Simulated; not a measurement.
**Optical response of a layer of SnCl4 (model structure)**

Aim: how much light one layer of SnCl4 (model structure) absorbs, and at which energies. The structure is a model built here, which may or may not match a known phase.

Main program and level: unnamed code; DFT, PBE, plane-wave PAW, default files, scalar-relativistic, independent-particle optical response without local fields.

## 1. Set-up

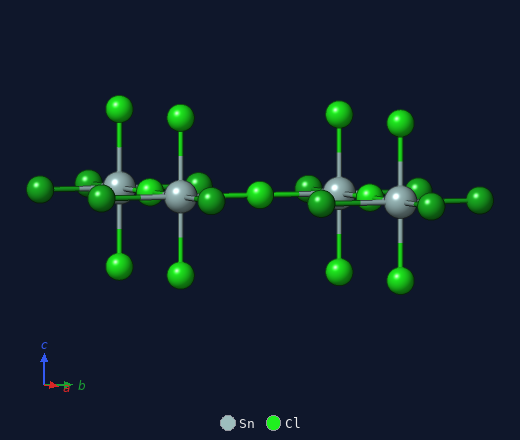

The starting structure, seen from the side, with the c axis up (tin teal, chlorine green). Some periodic images of atoms are drawn too.

The cell holds 5 atoms: 1 Sn and 4 Cl. Its edges and angles: a = 5.838 Å, b = 8.256 Å, c = 34.636 Å, α = 90.0°, β = 90.0°, γ = 45.0°. All F replaced by Cl in a single layer of SnF4. Vacuum lies along c. The height across the vacuum is the one that the program set for its solve, not the one typed.

## 2. Relaxation

The structure was built or cut out here, so it is relaxed before any spectrum is computed.

This step: DFT, PBE, plane-wave PAW, default files, scalar-relativistic, relaxation.

The input, input.yaml:

```yaml
crystal:
  lattice:
    - [5.83773842, 0.0, 0.0]
    - [5.83773842, 5.83773842, 0.0]
    - [0.0, 0.0, 19.75882]
  atoms:
    - { symbol: Sn, position: [0.0, 0.0, 0.5] }
    - { symbol: Cl, position: [0.5, 0.5, 0.5] }
    - { symbol: Cl, position: [0.5, 0.0, 0.5] }
    - { symbol: Cl, position: [0.0, 0.0, 0.637104] }
    - { symbol: Cl, position: [0.0, 0.0, 0.362896] }
  periodic: [true, true, false]
kpoints:
  mp_grid: { grid: [7, 7, 1] }
scf:
  occupations: { method: fermi_dirac, width: 0.05 }
hamiltonian:
  xc: pbe
  pseudopotentials: { kind: paw }
output:
  forces: true
  stress: true
relax:
  f_tol: 0.02
  max_steps: 50
  cell: {}
```

Started as:

```console
$ dft run input.yaml --threads 4 --pin off --max-ram 8192MiB --backend cpu --events-out ev --progress --plain --runs-dir out
```

Numbers of over 12 decimals in the logs are rounded to 6 here.

Output:

```text
Warning: crystal.periodic: the lattice vector that does not repeat stood 0.000° off the slab's normal, 19.759 Å along it as the deck builds it. The run solves the slab on a vector along the normal, 34.636 Å long, with every atom where it was (on the deck's vector they left 14.34 Å outside them, and the widest stretch free of ions among them is 2.71 Å). A fractional position that the run reports is one of the run's ce [...]
crystal.periodic: the lattice vector that does not repeat stood 0.000° off the slab's normal, 19.759 Å along it as the deck builds it. The run solves the slab on a vector along the normal, 34.636 Å long, with every atom where it was (on the deck's vector they left 14.34 Å outside them, and the widest stretch free of ions among them is 2.71 Å). A fractional position that the run reports is one of the run's cell, which [...]
Engine: dft, x86_64-unknown-linux-gnu
Pseudopotentials: kind: paw
Pseudopotential: Sn, paw, valence charge 14, recommended cutoff 420 eV (normal), Sn.paw
Pseudopotential: Cl, paw, valence charge 7, recommended cutoff 420 eV (normal), Cl.paw
Functional definition: PBE
  parameter kappa = 0.804
  parameter beta = 0.066725
  exchange = pbe_x(kappa = kappa, mu = beta*pi^2/3)
  correlation = pbe_c(beta = beta)
Crystal: 5 atoms, lattice volume = 1180.369 Å³
Basis set: ecut = 420 eV, 23055 PW (Γ), exchange–correlation on 80×120×480 points (8 copies of the dense FFT grid, shifted against one another)
Bands: 26, of which v1, the nominal top of the filled ones, is band 21 counted from 1 (20 counted from 0)
Symmetry: 16 space group operations
Space group: P4/mmm (ITA 123), of the structure as read, at distance tolerance 1.1e-4 Å
k-points: 10 of 49
Non-local potential: Sn, projectors of the file, l = 0: 2, l = 1: 2, l = 2: 2, l = 3: 2
Non-local potential: Cl, projectors of the file, l = 0: 2, l = 1: 2, l = 2: 2
PAW form: soft (Blöchl's): semilocal exchange-correlation on the pseudo side does not see the compensation charge
PAW one-centre angular grid: Sn, 590 points (default); XC on 64 Gauss nodes
PAW one-centre angular grid: Cl, 110 points (default); XC on 64 Gauss nodes
Initial density: superposition of atomic densities (neutral atoms: chi_scale 0, normalization atom), corrected by the library's trained network
Initial wavefunctions: pseudopotential atomic-orbital guess
Functional: x = pbe(κ = 0.804, μ = 0.219515), c = pbe(β = 0.066725)
SCF iter   1: F=—  HF=-10344.043038 eV  |F-HF|=—  |Δ(HF+E_count)|=         —  Δρ=1.50e-3  dr2=7.47e-2  ethr=1.77e-3  ⟨swp⟩=9.8  Hψ=1578  notcnv=0
preconditioner: auto → LDOS  [metal: Δε(μ)=0.066 eV  Ē_g=8.841 eV  σ=0.050 eV  W_gap=0.29  n_scr=80 (ndim 8)  ℏωp=6.1 eV  f_vac=0.812  D(μ)=4.51/eV (n_scr^D=8)  β→1.0]
SCF iter   2: F=—  HF=-10344.041220 eV  |F-HF|=—  |Δ(HF+E_count)|=   1.82e-3  Δρ=1.14e-3  dr2=1.18e-2  ethr=1.78e-4  ⟨swp⟩=4.6  Hψ=519  notcnv=0
SCF iter   3: F=—  HF=-10344.038932 eV  |F-HF|=—  |Δ(HF+E_count)|=   2.29e-3  Δρ=3.88e-4  dr2=6.14e-3  ethr=2.80e-5  ⟨swp⟩=3.2  Hψ=509  notcnv=0
SCF iter   4: F=—  HF=-10344.038388 eV  |F-HF|=—  |Δ(HF+E_count)|=   5.44e-4  Δρ=1.85e-4  dr2=1.24e-3  ethr=1.46e-5  ⟨swp⟩=1.1  Hψ=261  notcnv=0
SCF iter   5: F=—  HF=-10344.038364 eV  |F-HF|=—  |Δ(HF+E_count)|=   2.37e-5  Δρ=3.13e-5  dr2=4.03e-5  ethr=2.95e-6  ⟨swp⟩=2.0  Hψ=352  notcnv=0
SCF iter   6: F=—  HF=-10344.038312 eV  |F-HF|=—  |Δ(HF+E_count)|=   5.16e-5  Δρ=6.35e-6  dr2=7.63e-7  ethr=9.59e-8  ⟨swp⟩=2.4  Hψ=387  notcnv=0
SCF iter   7: F=—  HF=-10344.038313 eV  |F-HF|=—  |Δ(HF+E_count)|=   4.98e-7  Δρ=5.82e-6  dr2=5.84e-7  ethr=2.38e-10  ⟨swp⟩=7.0  Hψ=1324  notcnv=0
SCF iter   8: F=-10344.038313 eV  HF=-10344.038313 eV  |F-HF|=4.05e-8  |Δ(HF+E_count)|=   9.18e-8  Δρ=1.13e-6  dr2=3.28e-8  ethr=2.38e-10  ⟨swp⟩=4.0  Hψ=1093  notcnv=0
SCF 1 converged in 8 iterations: F = -10344.038313 eV  dr2 = 3.28e-8
  greatest PAW one-centre occupation: 0.993 electrons in one spin orbital (limit 2), on the Sn atom at site 0 (counted from 0), in its partial waves of l = 2
relax step   1: F+E_penalty+E_count = -10344.03831283 eV  Δ(F+E_penalty+E_count) = +0.000e0 eV  max|allowed force component| = 1.874e0 eV/Å  Δτ_max = 0.0000 Å  P = -2.765 N/m  Ω = 1180.369 Å³  fix = [c, alpha, beta]  reactions: c +0.000 N/m  (8 SCF iters, dr2 threshold 1.00e-7 eV, accepted)
Crystal: 5 atoms, lattice volume = 1151.434 Å³
Basis set: ecut = 420 eV, 22583 PW (Γ), exchange–correlation on 80×120×480 points (8 copies of the dense FFT grid, shifted against one another)
Initial density: handed on by an earlier stage of this run
Initial wavefunctions: those handed on with the density
iter 1 solved again at ethr=1.02e-3 eV; its pass at ethr=3.10e-3 eV (dr2=4.28e-1 eV) is discarded
SCF iter   1: F=—  HF=-10344.988885 eV  |F-HF|=—  |Δ(HF+E_count)|=         —  Δρ=5.80e-3  dr2=4.35e-1  ethr=1.02e-3  ⟨swp⟩=1.0  Hψ=1497  notcnv=0
preconditioner: auto → Resta (q_TF=auto, 1.571 Å⁻¹)  ε∞=1.4  [insulator: Δε(μ)=0.460 eV  Ē_g=9.286 eV  σ=0.050 eV  W_gap=0.96  n_scr=80 (ndim 8)  ℏωp=6.2 eV  f_vac=0.817  D(μ)=0.13/eV (n_scr^D=0)  ε∞_Penn≈1.4  vacuum switching on, ρ_ref=6.3e-3 e/Å³]
SCF iter   2: F=—  HF=-10344.969344 eV  |F-HF|=—  |Δ(HF+E_count)|=   1.95e-2  Δρ=4.40e-3  dr2=6.15e-1  ethr=1.02e-3  ⟨swp⟩=3.1  Hψ=467  notcnv=0
preconditioner: auto → LDOS  [metal: Δε(μ)=0.030 eV  Ē_g=9.285 eV  σ=0.050 eV  W_gap=0.15  n_scr=80 (ndim 8)  ℏωp=6.2 eV  f_vac=0.817  D(μ)=3.74/eV (n_scr^D=8)  β→1.0]
SCF iter   3: F=—  HF=-10344.894447 eV  |F-HF|=—  |Δ(HF+E_count)|=   7.49e-2  Δρ=1.09e-3  dr2=1.15e-2  ethr=1.02e-3  ⟨swp⟩=2.0  Hψ=403  notcnv=0  defer=1
SCF iter   4: F=—  HF=-10344.892073 eV  |F-HF|=—  |Δ(HF+E_count)|=   2.37e-3  Δρ=4.56e-4  dr2=1.96e-3  ethr=2.74e-5  ⟨swp⟩=2.9  Hψ=467  notcnv=0  defer=1
SCF iter   5: F=—  HF=-10344.891885 eV  |F-HF|=—  |Δ(HF+E_count)|=   1.88e-4  Δρ=1.60e-4  dr2=1.61e-4  ethr=4.66e-6  ⟨swp⟩=2.1  Hψ=367  notcnv=0  defer=1
SCF iter   6: F=—  HF=-10344.891839 eV  |F-HF|=—  |Δ(HF+E_count)|=   4.60e-5  Δρ=4.07e-5  dr2=2.66e-5  ethr=3.84e-7  ⟨swp⟩=2.1  Hψ=403  notcnv=0  defer=1
SCF iter   7: F=—  HF=-10344.891840 eV  |F-HF|=—  |Δ(HF+E_count)|=   5.61e-7  Δρ=1.11e-5  dr2=3.04e-6  ethr=6.34e-8  ⟨swp⟩=2.4  Hψ=415  notcnv=0  defer=1
SCF iter   8: F=-10344.891840 eV  HF=-10344.891840 eV  |F-HF|=2.82e-8  |Δ(HF+E_count)|=   1.23e-7  Δρ=1.10e-6  dr2=2.13e-8  ethr=1.19e-9  ⟨swp⟩=5.8  Hψ=1100  notcnv=0
SCF 2 converged in 8 iterations: F = -10344.891840 eV  dr2 = 2.13e-8
[...]
SCF iter   3: F=—  HF=-10345.392014 eV  |F-HF|=—  |Δ(HF+E_count)|=   2.97e-2  Δρ=1.33e-3  dr2=8.02e-3  ethr=3.13e-4  ⟨swp⟩=3.2  Hψ=524  notcnv=0  defer=1
SCF iter   4: F=—  HF=-10345.392179 eV  |F-HF|=—  |Δ(HF+E_count)|=   1.65e-4  Δρ=4.78e-4  dr2=1.12e-3  ethr=1.91e-5  ⟨swp⟩=2.2  Hψ=400  notcnv=0  defer=1
SCF iter   5: F=—  HF=-10345.392226 eV  |F-HF|=—  |Δ(HF+E_count)|=   4.64e-5  Δρ=9.43e-5  dr2=9.11e-5  ethr=2.67e-6  ⟨swp⟩=2.6  Hψ=487  notcnv=0  defer=1
SCF iter   6: F=—  HF=-10345.392150 eV  |F-HF|=—  |Δ(HF+E_count)|=   7.58e-5  Δρ=1.81e-5  dr2=2.21e-6  ethr=2.17e-7  ⟨swp⟩=2.3  Hψ=409  notcnv=0  defer=1
SCF iter   7: F=-10345.392150 eV  HF=-10345.392150 eV  |F-HF|=8.93e-8  |Δ(HF+E_count)|=   5.32e-7  Δρ=5.85e-6  dr2=2.66e-7  ethr=1.19e-9  ⟨swp⟩=6.0  Hψ=1165  notcnv=0
SCF 3 converged in 7 iterations: F = -10345.392150 eV  dr2 = 2.66e-7
relax step   3: F+E_penalty+E_count = -10345.39215025 eV  Δ(F+E_penalty+E_count) = -5.003e-1 eV  max|allowed force component| = 1.584e-1 eV/Å  Δτ_max = 0.1979 Å  P = -2.675 N/m  Ω = 1132.427 Å³  energy of the carried Pulay correction = +3.866e-4 eV  fix = [c, alpha, beta]  reactions: c +0.000 N/m  (7 SCF iters, dr2 threshold 5.00e-7 eV, accepted)
[...]
relax step   4: F+E_penalty+E_count = -10345.83532459 eV  Δ(F+E_penalty+E_count) = -4.432e-1 eV  max|allowed force component| = 3.785e-1 eV/Å  Δτ_max = 0.0298 Å  P = -1.691 N/m  Ω = 1022.527 Å³  energy of the carried Pulay correction = +1.337e-3 eV  fix = [c, alpha, beta]  reactions: c +0.000 N/m  (6 SCF iters, dr2 threshold 5.00e-7 eV, accepted)
[...]
relax step   5: F+E_penalty+E_count = -10345.99857345 eV  Δ(F+E_penalty+E_count) = -1.632e-1 eV  max|allowed force component| = 3.158e-1 eV/Å  Δτ_max = 0.0713 Å  P = +0.242 N/m  Ω = 917.891 Å³  energy of the carried Pulay correction = +2.334e-3 eV  fix = [c, alpha, beta]  reactions: c +0.000 N/m  (7 SCF iters, dr2 threshold 5.00e-7 eV, accepted)
[...]
relax step   6: F+E_penalty+E_count = -10346.00975785 eV  Δ(F+E_penalty+E_count) = -1.118e-2 eV  max|allowed force component| = 2.651e-2 eV/Å  Δτ_max = 0.0261 Å  P = +0.115 N/m  Ω = 924.694 Å³  energy of the carried Pulay correction = +2.266e-3 eV  fix = [c, alpha, beta]  reactions: c +0.000 N/m  (5 SCF iters, dr2 threshold 5.00e-7 eV, accepted)
[...]
relax step   7: F+E_penalty+E_count = -10346.01019957 eV  Δ(F+E_penalty+E_count) = -4.417e-4 eV  max|allowed force component| = 8.482e-3 eV/Å  Δτ_max = 0.0025 Å  P = -0.036 N/m  Ω = 930.575 Å³  energy of the carried Pulay correction = +2.208e-3 eV  fix = [c, alpha, beta]  reactions: c +0.000 N/m  (5 SCF iters, dr2 threshold 4.39e-8 eV, accepted)
Basis set: ecut = 420 eV, 18275 PW (Γ), exchange–correlation on 72×100×480 points (8 copies of the dense FFT grid, shifted against one another)
Initial wavefunctions: pseudopotential atomic-orbital guess (no wavefunctions were taken with the density)
iter 1 solved again at ethr=1.26e-6 eV; its pass at ethr=3.10e-3 eV (dr2=5.30e-4 eV) is discarded
SCF iter   1: F=—  HF=-10346.007508 eV  |F-HF|=—  |Δ(HF+E_count)|=         —  Δρ=4.13e-5  dr2=1.97e-6  ethr=1.26e-6  ⟨swp⟩=4.5  Hψ=2787  notcnv=0
eigensolver tolerance schedule: the retry pair's looser diagonalisation over-reported the residual by 268.64 of it (diagonalisation noise at 0.12 of the residual, at the tolerance the schedule requests for it); recorded, not acted on — ethr = c·dr2/N_el stays at c = 1.0e-1
preconditioner: auto → Resta (q_TF=auto, 1.628 Å⁻¹)  ε∞=1.4  [insulator: Δε(μ)=1.290 eV  Ē_g=10.709 eV  σ=0.050 eV  W_gap=1.00  n_scr=60 (ndim 8)  ℏωp=6.9 eV  f_vac=0.812  D(μ)=0.00/eV (n_scr^D=0)  ε∞_Penn≈1.4  vacuum switching on, ρ_ref=8.3e-3 e/Å³]
SCF iter   2: F=—  HF=-10346.007549 eV  |F-HF|=—  |Δ(HF+E_count)|=   4.13e-5  Δρ=2.06e-5  dr2=4.89e-7  ethr=4.68e-9  ⟨swp⟩=3.2  Hψ=599  notcnv=0
SCF iter   3: F=—  HF=-10346.007552 eV  |F-HF|=—  |Δ(HF+E_count)|=   2.26e-6  Δρ=3.61e-6  dr2=1.15e-7  ethr=1.16e-9  ⟨swp⟩=2.2  Hψ=483  notcnv=0
SCF iter   4: F=—  HF=-10346.007552 eV  |F-HF|=—  |Δ(HF+E_count)|=   3.07e-8  Δρ=1.48e-6  dr2=3.61e-8  ethr=2.74e-10  ⟨swp⟩=2.9  Hψ=486  notcnv=0
SCF iter   5: F=—  HF=-10346.007552 eV  |F-HF|=—  |Δ(HF+E_count)|=   3.04e-9  Δρ=4.36e-7  dr2=2.42e-9  ethr=8.60e-11  ⟨swp⟩=2.1  Hψ=362  notcnv=0
SCF iter   6: F=—  HF=-10346.007552 eV  |F-HF|=—  |Δ(HF+E_count)|=  2.06e-10  Δρ=1.11e-7  dr2=7.52e-11  ethr=5.75e-12  ⟨swp⟩=3.1  Hψ=545  notcnv=0
SCF iter   7: F=-10346.007552 eV  HF=-10346.007552 eV  |F-HF|=1.46e-11  |Δ(HF+E_count)|=  5.09e-11  Δρ=2.59e-8  dr2=2.79e-12  ethr=1.00e-12  ⟨swp⟩=9.2  Hψ=1676  notcnv=0
SCF 8 converged in 7 iterations: F = -10346.007552 eV  dr2 = 2.79e-12
relax step   8: F+E_penalty+E_count = -10346.00755167 eV  Δ(F+E_penalty+E_count) = +2.648e-3 eV  max|allowed force component| = 6.518e-3 eV/Å  Δτ_max = 0.0000 Å  P = -0.036 N/m  Ω = 930.575 Å³  fix = [c, alpha, beta]  reactions: c +0.000 N/m  stress off target by 3.63e-2 N/m on what of the cell is left free  SCF on the basis re-selected at this cell (its energy is not comparable with the rows above)  (7 SCF iters)
basis re-selected at this cell: Δ(F+E_penalty+E_count) = +2.648e-3 eV, ΔP = -0.000 N/m vs the last step (what re-selecting the basis moved, of the pressure what is left beyond the Pulay correction that the steps carried, after the strain that the cell walked since its last selection, with what the two solves' SCF thresholds leave and, on support functions, any second-order correction that the steps lacked; it is no measure of the basis error at this ecutwfc). The dense FFT grid was sized anew with the basis: this SCF ran on 36×50×240 points, the steps before it on 40×60×240, so part of this shift can come from that change (see relax.cell in the input reference). [rest of the remark cut]
SCF converged after 7 iterations
Free energy (F): -10346.007552 eV
Harris-Foulkes:  -10346.007552 eV  (|F-HF|=1.46e-11)
Internal energy: -10346.007551 eV  (E = F + TS)
E sigma→0 (E₀):  -10346.007551 eV
Entropy (-TS):   -0.000001 eV (-0.000 meV/atom)
Fermi energy:    -7.075099 eV
--- Per-component energies (eV) ---
  E_band       = -685.250454
  E_kinetic    = 827.564866
  E_local      = -44783.341770  (includes V_loc(G=0)·N_el)
  E_nonlocal   = 83.803997
  E_hartree    = 22058.963361
  E_xc         = -806.063392
  E_vxc        = -578.046851  (∫ρ·V_xc dr)
  E_paw        = -6780.122554  (= ΣΔE_a)
  E_vpaw       = -353.157805  (= ΣTr[D̂ρ^β])
  E_aug_tail   = 0.000364  (compensation charges beyond the density's cutoff)
  E_ewald      = 19053.187578
  E_smearing   = -0.000001  (= −TS)
  E_closure    = -0.000000  (closes the sum)
  Σ components = -10346.007552   (vs F -10346.007552, Δ=0.00e0)
--- Forces (eV/Å), atoms counted from 1 ---
  atom   1  Sn     0.00000000     0.00000000     0.00000000
  atom   2  Cl     0.00000000    -0.00000000     0.00000000
  atom   3  Cl     0.00000000    -0.00000000     0.00000000
  atom   4  Cl     0.00000000     0.00000000    -0.00651818
  atom   5  Cl     0.00000000     0.00000000     0.00651818
  max |Σ_I F_I| component: 7.89e-30 eV/Å
--- 2D stress c σ (N/m, compression-positive) ---
       -0.036333       0.000000       0.000000
        0.000000      -0.036333       0.000000
        0.000000       0.000000       0.000000
  P = ½ c Tr σ = -0.0363 N/m
--- Relaxed structure (7 steps of the walk, 7 accepted, 1 SCFs on fresh bases) ---
  F+E_penalty+E_count = -10346.00755167 eV   max|allowed force component| = 6.518e-3 eV/Å   (the final SCF, on the basis selected at the relaxed cell)
  cell:  # Å, volume = 930.5749 Å³
    - [5.183361, 0, 0.0]
    - [5.183361, 5.183361, 0.0]
    - [0.0, 0.0, 34.63605302912]
  atoms:
    - { symbol: Sn, position: [0, 0, 0.285235] }
    - { symbol: Cl, position: [0.500000, 0.5, 0.285235] }
    - { symbol: Cl, position: [0.500000, 0, 0.285235] }
    - { symbol: Cl, position: [0, 0, 0.352479] }
    - { symbol: Cl, position: [0, 0, 0.217991] }
```

Run time: 35 s. Hardware: 4 threads of Intel Xeon Platinum 8488C (Sapphire Rapids), shared host; peak memory 1.6 GiB.

With the open boundary the program solves in a cell lengthened to 34.6 Å along the normal; volumes below are of that cell.

Relaxation path:

```
step  energy less that of the first step (eV)  largest force component (eV/Å)  volume (Å³)
   1                                   0.0000                          1.8739      1180.37
   2                                  -0.8535                          1.6178      1151.43
   3                                  -1.3538                          0.1584      1132.43
   4                                  -1.7970                          0.3785      1022.53
   5                                  -1.9603                          0.3158       917.89
   6                                  -1.9714                          0.0265       924.69
   7                                  -1.9719                          0.0085       930.57
  8*                                  -1.9692                          0.0065       930.57
```

Relaxation steps marked * repeat the geometry before them on a plane-wave basis chosen anew for their cell, so energy and pressure can jump there.

Forces are held to the 16 operations that the run works with; a distortion that breaks them can't arise in this run.

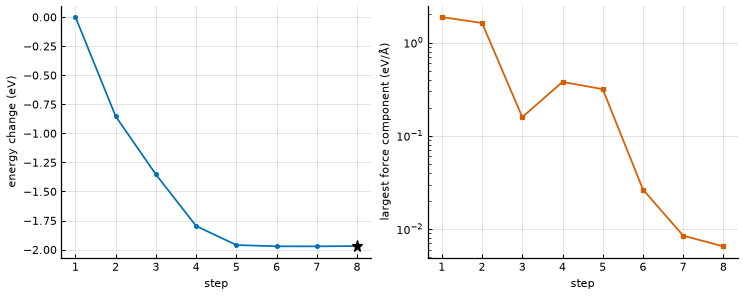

Energy and largest force along the relaxation. Stars mark steps on a basis chosen anew.

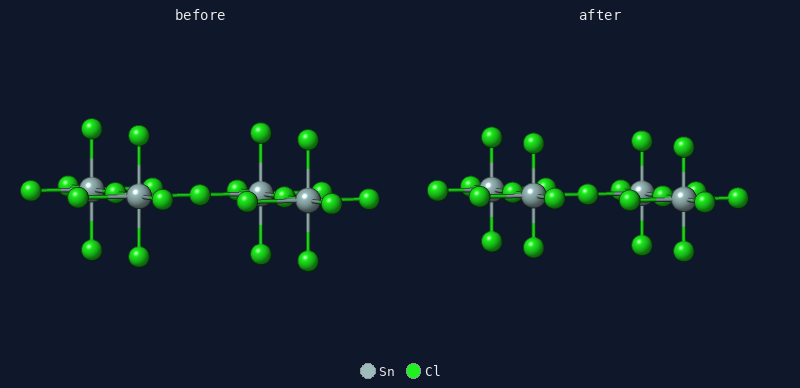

The structure before and after the relaxation, drawn at the same scale.

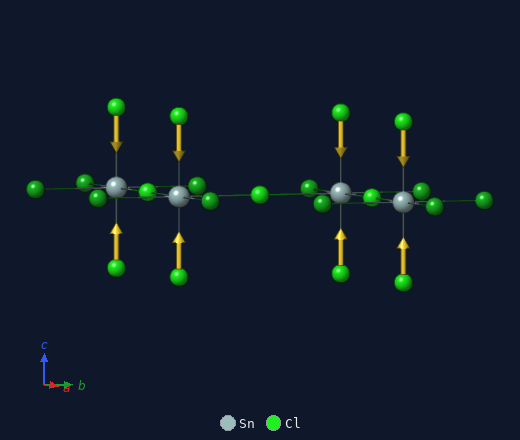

Displacements in the relaxation, exaggerated, measured against the changing cell; the longest in the cell stands for 0.38 Å. Some periodic images of atoms are drawn too.

```
cell as run  before  after   change
      a (Å)   5.838  5.183  -11.2 %
      b (Å)   8.256  7.330  -11.2 %
```

The atoms that moved most (Å, along periodic axes as changes of fractional coordinates times the final cell, across vacuum about the mean position):

```
atom     dx     dy      dz  length
 Cl4  0.000  0.000  -0.380   0.380
 Cl5  0.000  0.000   0.380   0.380
```

The relaxed structure:

```xyz
5
Lattice="5.1834 0.0000 0.0000 5.1834 5.1834 0.0000 0.0000 0.0000 34.6361" Properties=species:S:1:pos:R:3
Sn    0.0000    0.0000    9.8794
Cl    5.1834    2.5917    9.8794
Cl    2.5917    0.0000    9.8794
Cl    0.0000    0.0000   12.2085
Cl    0.0000    0.0000    7.5504
```

The relaxation ends with a largest force component of 0.0065 eV/Å.

(Part 1 of 3 ends here.)

[Logs are printed without paths, hosts, clocks, repeated set-up lines and the standing remarks that a program may print on its own settings, such as how far it seeks lower states.]

[Hosts, paths, dates, database ids (printed as entryN), source tags and the programs' standing remarks are cut or masked in the printed files.]
